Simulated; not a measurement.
# The band structure of WS₂ by LDA, PBEsol and r²SCAN

A single layer of WS₂ with a hexagonal cell, 3.1 Å from its lowest to its highest nuclei; a = 3.145 Å in the plane. The same cell and path were run with LDA, PBEsol and r²SCAN. Each set has its zero at its own valence-band top.

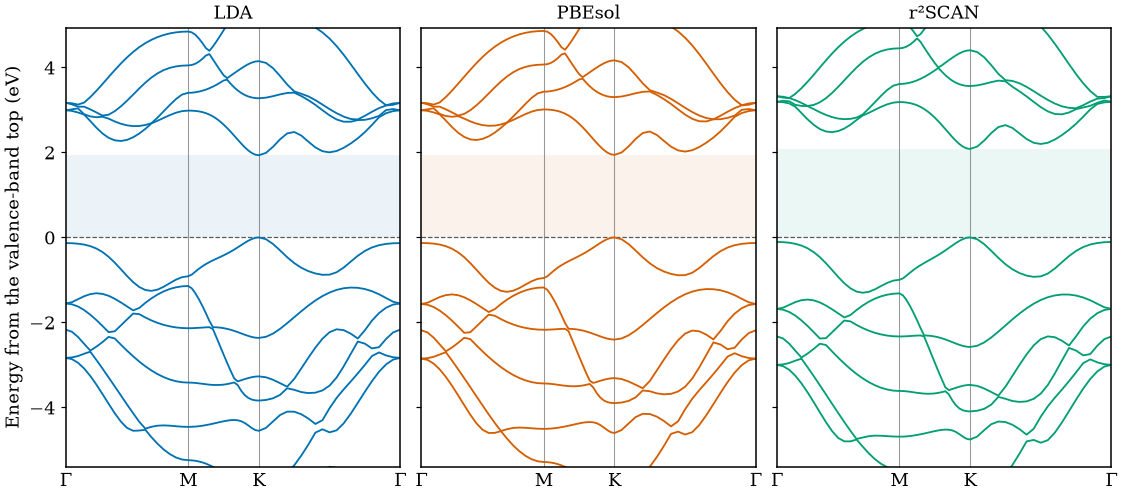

| functional | gap on the path (eV) | smallest vertical gap (eV) | valence top | conduction bottom |
| --- | --- | --- | --- | --- |
| LDA | 1.93 | 1.93 | K | K |
| PBEsol | 1.94 | 1.94 | K | K |
| r²SCAN | 2.08 | 2.08 | K | K |

r²SCAN gives the widest gap on this path, 2.08 eV, and LDA the narrowest, 1.93 eV: 0.15 eV apart. Both band edges stay at the same points. Spin–orbit coupling is left out.

Values given without a source come from calculations.

Wall times of the underlying runs (SCF, optical response and bands, WS2, 3 atoms, k-mesh 10×10×1, dense mesh 21×21×1), all on 4 threads of Intel Xeon at 2.50GHz (Skylake/Cascade Lake), shared host:

| level | cutoff | wall time |
| --- | --- | --- |
| PBEsol | 420 eV | 46 s |
| LDA | 420 eV | 47 s |
| r2SCAN | 500 eV | 99 s |
